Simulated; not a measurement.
**S_i (6-fold void) (0) in a 72-atom cell of CdS (P6_3mc)**

How does the lattice of CdS (P6_3mc) respond to S_i (6-fold void) at charge 0, and which states lie at the filling edge? The model is a cell of 72 host atoms with 1 S put in.

Calculated with an electronic-structure code; plane-wave PAW DFT, r2SCAN; relaxation and single points of a defect supercell.

## (1) Starting point

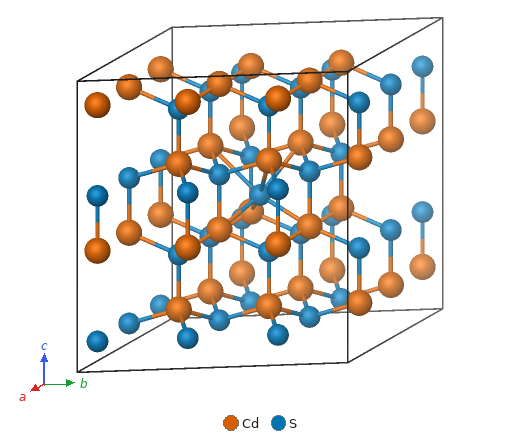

The cell as given, slightly off an axis (cadmium orange, sulfur blue). Bonds to atoms that aren't drawn are left out.

The cell holds 73 atoms: 36 Cd and 37 S. Cell: a = 12.492 Å, b = 12.492 Å, c = 13.535 Å, α = 90.0°, β = 90.0°, γ = 120.0°. It derives from CdS (space group P6_3mc). Nearest the centre at fractional (0.667, 0.667, 0.094): S73 at 0.00 Å, Cd66 at 2.72 Å, S68 at 2.72 Å, S60 at 2.72 Å, Cd58 at 2.72 Å, S36 at 2.72 Å, Cd34 at 2.72 Å, Cd65 at 3.20 Å.

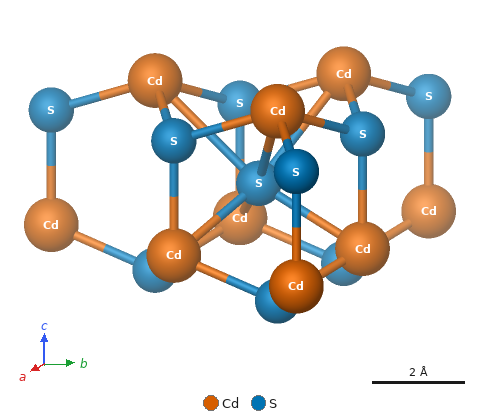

The atoms within 5 Å of the centre.

Known beforehand: the electronic dielectric constant, (6.29, 6.29, 6.38), and the static one, (9.82, 9.82, 10.49), computed on the host (DFPT, PBEsol, on the r2SCAN cell), and a cell off the functional's own equilibrium shifts the ionic part.

The cell's shortest repeat is 12.5 Å.

## (2) Relaxation, r2SCAN

Random displacements of about 0.05 Å break the site symmetry at the start, so that the relaxation can reach a distorted minimum if there is one. Forces are taken at one point at (¼, ¼, ¼).

Contents of q0.relax/input.yaml:

```yaml
crystal:
  lattice:
    - [12.49167632, -9.0e-08, 0.0]
    - [-6.24583809, 10.81810907, 0.0]
    - [0.0, 0.0, 13.53501317]
  atoms:
    - { symbol: Cd, position: [0.22222222, 0.11111111, 0.25005262] }
    - { symbol: Cd, position: [0.11111111, 0.22222222, 5.262e-05] }
    - { symbol: S, position: [0.22222222, 0.11111111, 0.43844738] }
    - { symbol: S, position: [0.11111111, 0.22222222, 0.18844738] }
    - { symbol: Cd, position: [0.22222222, 0.11111111, 0.75005262] }
    - { symbol: Cd, position: [0.11111111, 0.22222222, 0.50005262] }
    - { symbol: S, position: [0.22222222, 0.11111111, 0.93844738] }
    - { symbol: S, position: [0.11111111, 0.22222222, 0.68844738] }
    - { symbol: Cd, position: [0.22222222, 0.44444444, 0.25005262] }
    - { symbol: Cd, position: [0.11111111, 0.55555556, 5.262e-05] }
    - { symbol: S, position: [0.22222222, 0.44444444, 0.43844738] }
    - { symbol: S, position: [0.11111111, 0.55555556, 0.18844738] }
    - { symbol: Cd, position: [0.22222222, 0.44444444, 0.75005262] }
    - { symbol: Cd, position: [0.11111111, 0.55555556, 0.50005262] }
    - { symbol: S, position: [0.22222222, 0.44444444, 0.93844738] }
    - { symbol: S, position: [0.11111111, 0.55555556, 0.68844738] }
    - { symbol: Cd, position: [0.22222222, 0.77777778, 0.25005262] }
    - { symbol: Cd, position: [0.11111111, 0.88888889, 5.262e-05] }
    - { symbol: S, position: [0.22222222, 0.77777778, 0.43844738] }
    - { symbol: S, position: [0.11111111, 0.88888889, 0.18844738] }
    - { symbol: Cd, position: [0.22222222, 0.77777778, 0.75005262] }
    - { symbol: Cd, position: [0.11111111, 0.88888889, 0.50005262] }
    - { symbol: S, position: [0.22222222, 0.77777778, 0.93844738] }
    - { symbol: S, position: [0.11111111, 0.88888889, 0.68844738] }
    - { symbol: Cd, position: [0.55555556, 0.11111111, 0.25005262] }
    - { symbol: Cd, position: [0.44444444, 0.22222222, 5.262e-05] }
    - { symbol: S, position: [0.55555556, 0.11111111, 0.43844738] }
    - { symbol: S, position: [0.44444444, 0.22222222, 0.18844738] }
    - { symbol: Cd, position: [0.55555556, 0.11111111, 0.75005262] }
    - { symbol: Cd, position: [0.44444444, 0.22222222, 0.50005262] }
    - { symbol: S, position: [0.55555556, 0.11111111, 0.93844738] }
    - { symbol: S, position: [0.44444444, 0.22222222, 0.68844738] }
    - { symbol: Cd, position: [0.55555556, 0.44444444, 0.25005262] }
    - { symbol: Cd, position: [0.44444444, 0.55555556, 5.262e-05] }
    - { symbol: S, position: [0.55555556, 0.44444444, 0.43844738] }
    - { symbol: S, position: [0.44444444, 0.55555556, 0.18844738] }
    - { symbol: Cd, position: [0.55555556, 0.44444444, 0.75005262] }
    - { symbol: Cd, position: [0.44444444, 0.55555556, 0.50005262] }
    - { symbol: S, position: [0.55555556, 0.44444444, 0.93844738] }
    - { symbol: S, position: [0.44444444, 0.55555556, 0.68844738] }
    - { symbol: Cd, position: [0.55555556, 0.77777778, 0.25005262] }
    - { symbol: Cd, position: [0.44444444, 0.88888889, 5.262e-05] }
    - { symbol: S, position: [0.55555556, 0.77777778, 0.43844738] }
    - { symbol: S, position: [0.44444444, 0.88888889, 0.18844738] }
    - { symbol: Cd, position: [0.55555556, 0.77777778, 0.75005262] }
    - { symbol: Cd, position: [0.44444444, 0.88888889, 0.50005262] }
    - { symbol: S, position: [0.55555556, 0.77777778, 0.93844738] }
    - { symbol: S, position: [0.44444444, 0.88888889, 0.68844738] }
    - { symbol: Cd, position: [0.88888889, 0.11111111, 0.25005262] }
    - { symbol: Cd, position: [0.77777778, 0.22222222, 5.262e-05] }
    - { symbol: S, position: [0.88888889, 0.11111111, 0.43844738] }
    - { symbol: S, position: [0.77777778, 0.22222222, 0.18844738] }
    - { symbol: Cd, position: [0.88888889, 0.11111111, 0.75005262] }
    - { symbol: Cd, position: [0.77777778, 0.22222222, 0.50005262] }
    - { symbol: S, position: [0.88888889, 0.11111111, 0.93844738] }
    - { symbol: S, position: [0.77777778, 0.22222222, 0.68844738] }
    - { symbol: Cd, position: [0.88888889, 0.44444444, 0.25005262] }
    - { symbol: Cd, position: [0.77777778, 0.55555556, 5.262e-05] }
    - { symbol: S, position: [0.88888889, 0.44444444, 0.43844738] }
    - { symbol: S, position: [0.77777778, 0.55555556, 0.18844738] }
    - { symbol: Cd, position: [0.88888889, 0.44444444, 0.75005262] }
    - { symbol: Cd, position: [0.77777778, 0.55555556, 0.50005262] }
    - { symbol: S, position: [0.88888889, 0.44444444, 0.93844738] }
    - { symbol: S, position: [0.77777778, 0.55555556, 0.68844738] }
    - { symbol: Cd, position: [0.88888889, 0.77777778, 0.25005262] }
    - { symbol: Cd, position: [0.77777778, 0.88888889, 5.262e-05] }
    - { symbol: S, position: [0.88888889, 0.77777778, 0.43844738] }
    - { symbol: S, position: [0.77777778, 0.88888889, 0.18844738] }
    - { symbol: Cd, position: [0.88888889, 0.77777778, 0.75005262] }
    - { symbol: Cd, position: [0.77777778, 0.88888889, 0.50005262] }
    - { symbol: S, position: [0.88888889, 0.77777778, 0.93844738] }
    - { symbol: S, position: [0.77777778, 0.88888889, 0.68844738] }
    - { symbol: S, position: [0.666667, 0.666667, 0.09425] }
  host:
    repeats: [3, 3, 2]
    atoms:
      - { symbol: Cd, position: [0.66666667, 0.33333333, 0.50010523] }
      - { symbol: Cd, position: [0.33333333, 0.66666667, 0.00010523] }
      - { symbol: S, position: [0.66666667, 0.33333333, 0.87689477] }
      - { symbol: S, position: [0.33333333, 0.66666667, 0.37689477] }
basis:
  ecutwfc: 500
  xc_grid: 2
hamiltonian:
  xc: r2scan
  pseudopotentials: { kind: paw, paw: { folder: soft_1 } }
kpoints:
  mp_grid: { grid: [1, 1, 1], shift: [0.25, 0.25, 0.25] }
scf:
  occupations: { method: fixed }
  max_iter: 100
output:
  forces: true
  charged_corrections:
    epsilon: [6.29, 6.29, 6.38]
    static_epsilon: [9.82, 9.82, 10.49]
    defect_position: [0.666667, 0.666667, 0.09425]
relax:
  f_tol: 0.02
  max_steps: 80
  random_displacement: { amplitude: 0.05, seed: 8272 }
checkpoint:
  write: "../q0.relax.run"
  compress: false
  write_wavefunctions: true
  write_every: 100000
```

Launch:

```bash
dft run input.yaml --threads 5 --pin off --max-ram 37683MiB --backend cuda --events-out ev --progress --plain --runs-dir out
```

Numbers of over 12 decimals in the logs are rounded to 6 here.

What it wrote:

```text
[... repeated set-up lines and file paths are left out, and long positions are rounded to six places ...]
Engine: dft, x86_64-unknown-linux-gnu
Pseudopotentials: kind: paw
Pseudopotential: Cd, paw, valence charge 20, recommended cutoff 500 eV (meta_gga), soft_1/Cd.paw
Pseudopotential: S, paw, valence charge 6, recommended cutoff 500 eV (meta_gga), soft_1/S.paw
Functional definition: r2SCAN
  parameter k0 = 0.174
  parameter k1 = 0.065
  parameter a1 = 4.9479
  exchange = r2scan_x(k0 = k0, k1 = k1, a1 = a1)
  correlation = r2scan_c
device memory: the entry about to start is reckoned to put 8.7 GiB on a device that reports 78.6 GiB free
GPU FFT provider: cuFFT
GPU libraries: cuBLAS 13.8.2, cuFFT 12.4.0, cuSOLVER 12.3.4
Crystal: 73 atoms, lattice volume = 1829.072 Å³
Basis set: ecut = 500 eV, 46549 PW (Γ), exchange–correlation on 192×192×200 points (8 copies of the dense FFT grid, shifted against one another)
Bands: 566, of which v1, the nominal top of the filled ones, is band 471 counted from 1 (470 counted from 0)
Symmetry: 1 space group operations
k-points: 1
Non-local potential: Cd, projectors of the file, l = 0: 3, l = 1: 2, l = 2: 2, l = 3: 1
Non-local potential: S, projectors of the file, l = 0: 2, l = 1: 2, l = 2: 1
PAW form: soft (Blöchl's): semilocal exchange-correlation on the pseudo side does not see the compensation charge
PAW frozen core: Cd, regenerated for the run's functional (the file was generated under x = pbe(κ = 0.804, μ = 0.219515), c = pbe(β = 0.066725))
PAW frozen core: S, regenerated for the run's functional (the file was generated under x = pbe(κ = 0.804, μ = 0.219515), c = pbe(β = 0.066725))
PAW one-centre angular grid: Cd, 590 points (default); XC on 160 Gauss nodes
PAW one-centre angular grid: S, 302 points (default); XC on 160 Gauss nodes
Initial density: superposition of atomic densities (chi_scale 0.1, normalization cell, long waves kept (reshape's long-wave potential 0.17 eV rms))
Initial wavefunctions: pseudopotential atomic-orbital guess
GPU buffer pool allocated for 921600 grid points (all kernels)
GPU transforms: local potential and band sums: pruned to the plane-wave sphere, on 96×96×100
Functional: x = r2scan, c = r2scan; τ floored in thin density (d = 2e-4 eV/Å³)
iter 1 solved again at ethr=1.77e-3 eV; its pass at ethr=3.10e-3 eV (dr2=1.67e1 eV) is discarded
SCF iter   1: F=—  HF=-331226.055433 eV  |F-HF|=—  |Δ(HF+E_count)|=         —  Δρ=3.20e-2  dr2=1.66e1  dr2_τ=5.78e-1  ethr=1.77e-3  ⟨swp⟩=1.0  Hψ=2254  notcnv=0  defer=90
preconditioner: auto → Resta (q_TF=auto, 2.443 Å⁻¹)  ε∞=4.3  [insulator: Δε(μ)=0.171 eV  Ē_g=12.197 eV  n_scr=442 (ndim 8)  ℏωp=22.2 eV  f_vac=0.077  ε∞_Penn≈4.3]
SCF iter   2: F=—  HF=-331225.117408 eV  |F-HF|=—  |Δ(HF+E_count)|=   9.38e-1  Δρ=1.58e-2  dr2=3.62e0  dr2_τ=3.40e-1  ethr=1.77e-3  ⟨swp⟩=4.0  Hψ=950  notcnv=0  defer=93
SCF iter   3: F=—  HF=-331225.867539 eV  |F-HF|=—  |Δ(HF+E_count)|=   7.50e-1  Δρ=5.40e-3  dr2=4.92e-1  dr2_τ=1.30e-2  ethr=3.85e-4  ⟨swp⟩=2.0  Hψ=921  notcnv=0  defer=93
SCF iter   4: F=—  HF=-331225.969208 eV  |F-HF|=—  |Δ(HF+E_count)|=   1.02e-1  Δρ=3.50e-3  dr2=2.87e-1  dr2_τ=5.16e-3  ethr=5.22e-5  ⟨swp⟩=3.0  Hψ=807  notcnv=0  defer=93
SCF iter   5: F=—  HF=-331225.993348 eV  |F-HF|=—  |Δ(HF+E_count)|=   2.41e-2  Δρ=3.72e-3  dr2=3.45e-1  dr2_τ=6.29e-3  ethr=3.04e-5  ⟨swp⟩=2.0  Hψ=805  notcnv=0  defer=93
SCF iter   6: F=—  HF=-331225.993000 eV  |F-HF|=—  |Δ(HF+E_count)|=   3.49e-4  Δρ=2.03e-3  dr2=9.76e-2  dr2_τ=6.34e-4  ethr=3.04e-5  ⟨swp⟩=2.0  Hψ=477  notcnv=0  defer=93
SCF iter   7: F=—  HF=-331225.997844 eV  |F-HF|=—  |Δ(HF+E_count)|=   4.84e-3  Δρ=9.92e-4  dr2=1.99e-2  dr2_τ=2.17e-4  ethr=1.04e-5  ⟨swp⟩=2.0  Hψ=477  notcnv=0  defer=93
SCF iter   8: F=—  HF=-331225.959544 eV  |F-HF|=—  |Δ(HF+E_count)|=   3.83e-2  Δρ=4.87e-4  dr2=4.08e-3  dr2_τ=5.22e-5  ethr=2.11e-6  ⟨swp⟩=2.0  Hψ=767  notcnv=0  defer=90
SCF iter   9: F=—  HF=-331225.984998 eV  |F-HF|=—  |Δ(HF+E_count)|=   2.55e-2  Δρ=2.20e-4  dr2=7.87e-4  dr2_τ=1.64e-5  ethr=4.33e-7  ⟨swp⟩=2.0  Hψ=894  notcnv=0  defer=90
SCF iter  10: F=—  HF=-331225.984965 eV  |F-HF|=—  |Δ(HF+E_count)|=   3.32e-5  Δρ=6.56e-5  dr2=1.05e-4  dr2_τ=3.45e-6  ethr=8.35e-8  ⟨swp⟩=2.0  Hψ=803  notcnv=0  defer=90
SCF iter  11: F=-331225.984975 eV  HF=-331225.984976 eV  |F-HF|=5.99e-7  |Δ(HF+E_count)|=   1.11e-5  Δρ=2.26e-5  dr2=7.30e-6  dr2_τ=3.25e-7  ethr=1.06e-9  ⟨swp⟩=3.0  Hψ=2171  notcnv=0
SCF 1 converged in 11 iterations: F = -331225.984975 eV  dr2 = 7.30e-6
  greatest PAW one-centre occupation: 1.002 electrons in one spin orbital (limit 2), on the Cd atom at site 56 (counted from 0), in its partial waves of l = 0
relax step   1: F+E_penalty+E_count = -331225.98497518 eV  Δ(F+E_penalty+E_count) = +0.000e0 eV  max|allowed force component| = 9.566e-1 eV/Å  Δτ_max = 0.0000 Å  (11 SCF iters, dr2 threshold 1.00e-5 eV, accepted)
[... the SCF cycles and remarks between the steps are left out from here to the last step ...]
relax step   2: F+E_penalty+E_count = -331227.14514438 eV  Δ(F+E_penalty+E_count) = -1.160e0 eV  max|allowed force component| = 6.193e-1 eV/Å  Δτ_max = 0.1969 Å  (7 SCF iters, dr2 threshold 5.72e-5 eV, accepted)
relax step   3: F+E_penalty+E_count = -331227.46359253 eV  Δ(F+E_penalty+E_count) = -3.184e-1 eV  max|allowed force component| = 9.246e-1 eV/Å  Δτ_max = 0.1897 Å  (6 SCF iters, dr2 threshold 2.40e-5 eV, accepted)
relax step   4: F+E_penalty+E_count = -331227.86368610 eV  Δ(F+E_penalty+E_count) = -4.001e-1 eV  max|allowed force component| = 1.001e0 eV/Å  Δτ_max = 0.1853 Å  (6 SCF iters, dr2 threshold 1.00e-4 eV, accepted)
relax step   5: F+E_penalty+E_count = -331228.18134957 eV  Δ(F+E_penalty+E_count) = -3.177e-1 eV  max|allowed force component| = 5.344e-1 eV/Å  Δτ_max = 0.1948 Å  (5 SCF iters, dr2 threshold 1.00e-4 eV, accepted)
relax step   6: F+E_penalty+E_count = -331228.43952172 eV  Δ(F+E_penalty+E_count) = -2.582e-1 eV  max|allowed force component| = 7.449e-1 eV/Å  Δτ_max = 0.2000 Å  (6 SCF iters, dr2 threshold 8.13e-5 eV, accepted)
relax step   7: F+E_penalty+E_count = -331228.68258012 eV  Δ(F+E_penalty+E_count) = -2.431e-1 eV  max|allowed force component| = 6.057e-1 eV/Å  Δτ_max = 0.1935 Å  (6 SCF iters, dr2 threshold 1.00e-4 eV, accepted)
relax step   8: F+E_penalty+E_count = -331228.92963263 eV  Δ(F+E_penalty+E_count) = -2.471e-1 eV  max|allowed force component| = 4.173e-1 eV/Å  Δτ_max = 0.1968 Å  (6 SCF iters, dr2 threshold 1.00e-4 eV, accepted)
relax step   9: F+E_penalty+E_count = -331229.12056913 eV  Δ(F+E_penalty+E_count) = -1.909e-1 eV  max|allowed force component| = 3.296e-1 eV/Å  Δτ_max = 0.2000 Å  (6 SCF iters, dr2 threshold 8.27e-5 eV, accepted)
relax step  10: F+E_penalty+E_count = -331229.25069725 eV  Δ(F+E_penalty+E_count) = -1.301e-1 eV  max|allowed force component| = 1.336e-1 eV/Å  Δτ_max = 0.2000 Å  (6 SCF iters, dr2 threshold 5.16e-5 eV, accepted)
relax step  11: F+E_penalty+E_count = -331229.25862411 eV  Δ(F+E_penalty+E_count) = -7.927e-3 eV  max|allowed force component| = 1.326e-1 eV/Å  Δτ_max = 0.1698 Å  (7 SCF iters, dr2 threshold 2.93e-6 eV, accepted)
relax step  12: F+E_penalty+E_count = -331229.27198753 eV  Δ(F+E_penalty+E_count) = -1.336e-2 eV  max|allowed force component| = 1.449e-2 eV/Å  Δτ_max = 0.0659 Å  (7 SCF iters, dr2 threshold 2.89e-6 eV, accepted)
iter 1 solved again at ethr=2.80e-11 eV; its pass at ethr=3.10e-3 eV (dr2=2.64e-7 eV) is discarded
SCF iter   1: F=—  HF=-331229.271988 eV  |F-HF|=—  |Δ(HF+E_count)|=         —  Δρ=2.99e-6  dr2=2.64e-7  dr2_τ=6.99e-9  ethr=2.80e-11  ⟨swp⟩=2.0  Hψ=1507  notcnv=0  defer=91
SCF iter   2: F=—  HF=-331229.271988 eV  |F-HF|=—  |Δ(HF+E_count)|=   1.75e-9  Δρ=1.79e-6  dr2=1.03e-7  dr2_τ=2.77e-9  ethr=2.80e-11  ⟨swp⟩=2.0  Hψ=917  notcnv=0  defer=91
SCF iter   3: F=-331229.271988 eV  HF=-331229.271988 eV  |F-HF|=3.55e-9  |Δ(HF+E_count)|=   3.00e-8  Δρ=4.97e-7  dr2=8.11e-9  dr2_τ=8.43e-10  ethr=1.06e-11  ⟨swp⟩=4.0  Hψ=1769  notcnv=0
SCF 13 converged in 3 iterations: F = -331229.271988 eV  dr2 = 8.11e-9
relax step  13: F+E_penalty+E_count = -331229.27198756 eV  Δ(F+E_penalty+E_count) = -2.276e-8 eV  max|allowed force component| = 1.453e-2 eV/Å  Δτ_max = 0.0000 Å  (3 SCF iters, accepted)
NSCF: frozen V_eff on 1 k-points
the band table was solved once a step of the walk had ended and its energy, with any forces and stress, was formed, with the checks that follow a solve (2797 applications of the Hamiltonian). They found nothing against the state; [...]
iter 1 solved again at ethr=1.00e-12 eV; its pass at ethr=3.10e-3 eV (dr2=8.21e-9 eV) is discarded
SCF iter   1: F=—  HF=-331229.271988 eV  |F-HF|=—  |Δ(HF+E_count)|=         —  Δρ=4.97e-7  dr2=8.11e-9  dr2_τ=8.43e-10  ethr=1.00e-12  ⟨swp⟩=2.0  Hψ=2041  notcnv=0
SCF iter   2: F=-331229.271988 eV  HF=-331229.271988 eV  |F-HF|=1.69e-9  |Δ(HF+E_count)|=   3.20e-9  Δρ=3.17e-7  dr2=3.91e-9  dr2_τ=4.17e-11  ethr=1.00e-12  ⟨swp⟩=3.0  Hψ=1136  notcnv=0
SCF 14 converged in 2 iterations: F = -331229.271988 eV  dr2 = 3.91e-9
NSCF: frozen V_eff on 1 k-points
the band table was solved once a step of the walk had ended and its energy, with any forces and stress, was formed, with the checks that follow a solve (1996 applications of the Hamiltonian). They found nothing against the state; [...]
SCF converged after 2 iterations
Free energy (F): -331229.271988 eV
Harris-Foulkes:  -331229.271988 eV  (|F-HF|=1.69e-9)
Internal energy: -331229.271988 eV  (E = F + TS)
E sigma→0 (E₀):  -331229.271988 eV
Fermi energy:    6.950834 eV
--- Per-component energies (eV) ---
  E_band       = -19369.761282
  E_kinetic    = 19757.087830
  E_local      = -146784.243258  (includes V_loc(G=0)·N_el)
  E_nonlocal   = 5645.821715
  E_hartree    = 66821.938536
  E_xc         = -8453.168097
  E_vxc        = -11089.225165  (∫ρ·V_xc dr)
  E_paw        = -171218.432703  (= ΣΔE_a)
  E_vpaw       = -21233.859434  (= ΣTr[D̂ρ^β])
  E_aug_tail   = 0.000381  (compensation charges beyond the density's cutoff)
  E_vtau       = 690.780915  (kinetic-family band-sum trace: ∫τ·v_τ [+ j·A + Jᵃ·Aᵃ] dr)
  E_ewald      = -96973.883493
  E_core_change = -24.392899  (= ΣΔE_core)
  E_smearing   = -0.000000  (= −TS)
  E_closure    = 0.000000  (closes the sum)
  Σ components = -331229.271988   (vs F -331229.271988, Δ=0.00e0)
--- Forces (eV/Å), atoms counted from 1 ---
  atom   1  Cd     0.00761774    -0.00303935    -0.00592159
  atom   2  Cd    -0.00266481     0.00243610     0.00198087
  [... 31 atoms left out ...]
  atom  34  Cd     0.00301784     0.00927837     0.00829779
  [... 1 atom left out ...]
  atom  36  S     -0.00144488     0.00590846     0.00029051
  [... 4 atoms left out ...]
  atom  41  Cd     0.00740353     0.00017504    -0.00061226
  [... 16 atoms left out ...]
  atom  58  Cd    -0.00042306    -0.00083453    -0.00376604
  [... 1 atom left out ...]
  atom  60  S     -0.00325874     0.00878998    -0.00765910
  [... 4 atoms left out ...]
  atom  65  Cd    -0.00493088     0.00799504     0.00334142
  atom  66  Cd     0.00939942    -0.00488087     0.00083495
  [... 1 atom left out ...]
  atom  68  S     -0.00230574     0.00079843     0.00111221
  [... 2 atoms left out ...]
  atom  71  S      0.00185749    -0.00002373    -0.01064152
  [... 1 atom left out ...]
  atom  73  S     -0.00735731    -0.00948147     0.00648293
  max |Σ_I F_I| component: 7.26e-4 eV/Å
--- Band table (eV) ---
  k-point 0: bands = ["-97.6955", "-97.6495", "-97.6435", "-97.6409", [... 558 left out ...] "13.9200", "13.9621", "13.9713", "14.0182"]
--- Relaxed structure (13 steps of the walk, 13 accepted, 0 SCFs on fresh bases) ---
  F+E_penalty+E_count = -331229.27198756 eV   max|allowed force component| = 1.453e-2 eV/Å
  atoms:
    - { symbol: Cd, position: [0.207037, 0.102131, 0.250542] }
    - { symbol: Cd, position: [0.109681, 0.226257, -0.001397] }
    [... 31 atoms left out ...]
    - { symbol: Cd, position: [0.448218, 0.556735, 0.002017] }
    [... 1 atom left out ...]
    - { symbol: S, position: [0.439188, 0.547699, 0.190631] }
    [... 4 atoms left out ...]
    - { symbol: Cd, position: [0.557671, 0.771831, 0.246406] }
    [... 16 atoms left out ...]
    - { symbol: Cd, position: [0.783284, 0.576621, -0.032972] }
    [... 1 atom left out ...]
    - { symbol: S, position: [0.724664, 0.449484, 0.179284] }
    [... 4 atoms left out ...]
    - { symbol: Cd, position: [0.896817, 0.795976, 0.256415] }
    - { symbol: Cd, position: [0.780201, 0.898574, -0.001873] }
    [... 1 atom left out ...]
    - { symbol: S, position: [0.778534, 0.898322, 0.186554] }
    [... 2 atoms left out ...]
    - { symbol: S, position: [0.899579, 0.802631, 0.922517] }
    [... 1 atom left out ...]
    - { symbol: S, position: [0.752275, 0.625040, 0.145404] }
```

Wall time 25 s (1 × NVIDIA H100 80GB HBM3 with 5 threads of AMD EPYC 7R13 (Zen 3), shared host); peak memory 3.1 GiB; 42 s of CPU time.

(Part 1 of 2 ends here.)

[Logs are printed without paths, hosts, clocks, repeated set-up lines and the standing remarks that a program may print on its own settings, such as how far it seeks lower states.]

[Hosts, paths, dates, database ids (printed as entryN), source tags and the programs' standing remarks are cut or masked in the printed files.]

[A defect's name tells the site on which it was built; relaxed atoms can leave that site.]

[For some hosts the program warned that the k-mesh of the response run may be too coarse for force constants and the static dielectric constant; such warnings are not shown here.]
